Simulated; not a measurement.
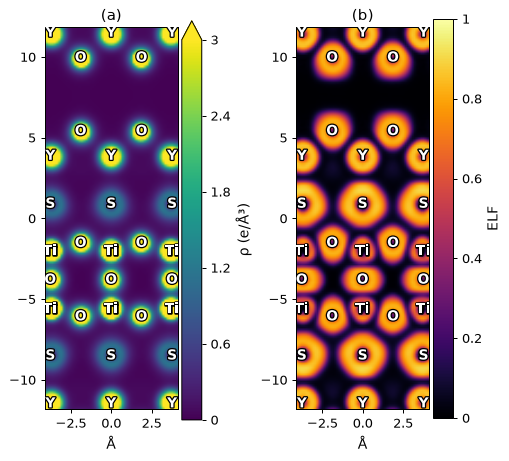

The picture shows: Y$_{2}$Ti$_{2}$S$_{2}$O$_{5}$. (a) valence pseudo-density; (b) electron localisation function on the (010) plane of the conventional cell.

Space group I4/mmm; a structure from a database of computed crystals, not necessarily the ambient phase; started from the database structure prototype, which need not be the ambient phase; computed without spin polarisation.

All numbers below come from DFT, r2SCAN, plane waves, PAW.

**Read the bonding off the picture.**

- The plane passes through Y, Ti, S and O nuclei.
- Ti–O (1.80 Å): ρ is about 1 e/Å³ halfway; the ELF peaks at about 0.80 in the valence shell of O, 0.6 Å from its nucleus, and is about 0.25 at the midpoint (no localised pair shows between them).
- Y–O (2.43 Å): ρ at the midpoint is about 0.29 e/Å³; the ELF is about 0.10 at the midpoint; a closed-shell, largely ionic contact.
- Ti–S (2.90 Å): the density is about 0.19 e/Å³ at the midpoint, with its minimum of 0.16 e/Å³ about 1.3 Å from Ti; the ELF peaks at about 0.85 in the valence shell of S, 0.9 Å from its nucleus, and is about 0.35 at the midpoint.
- Ti–O (1.94 Å): ρ at the midpoint is about 0.72 e/Å³; the ELF peaks at about 0.80 in the valence shell of O, 0.6 Å from its nucleus, and is about 0.20 at the midpoint (no localised pair shows between them).
- Y–S (2.97 Å): ρ is about 0.19 e/Å³ halfway; the ELF peaks at about 0.90 in the valence shell of S, 0.9 Å from its nucleus, and drops to about 0.10 between the two atoms; an ionic contact with no shared pair.
- The density dies away to nearly zero in the voids.
- The features right at Y and Ti lie inside the PAW spheres, where the map follows smoothed inner orbitals and isn't to be read closely.

Timing: the r2SCAN single point behind this (11 atoms in its input) took 23 s of wall time on 8 threads of Intel Xeon Platinum 8259CL (Skylake/Cascade Lake), with a peak memory of 1.8 GiB. Launch command: `dft run input.yaml --threads 8 --pin off --max-ram 20275MiB --backend cpu --events-out ev --progress --plain --runs-dir out`. The host was shared with other jobs. The program was a development build.
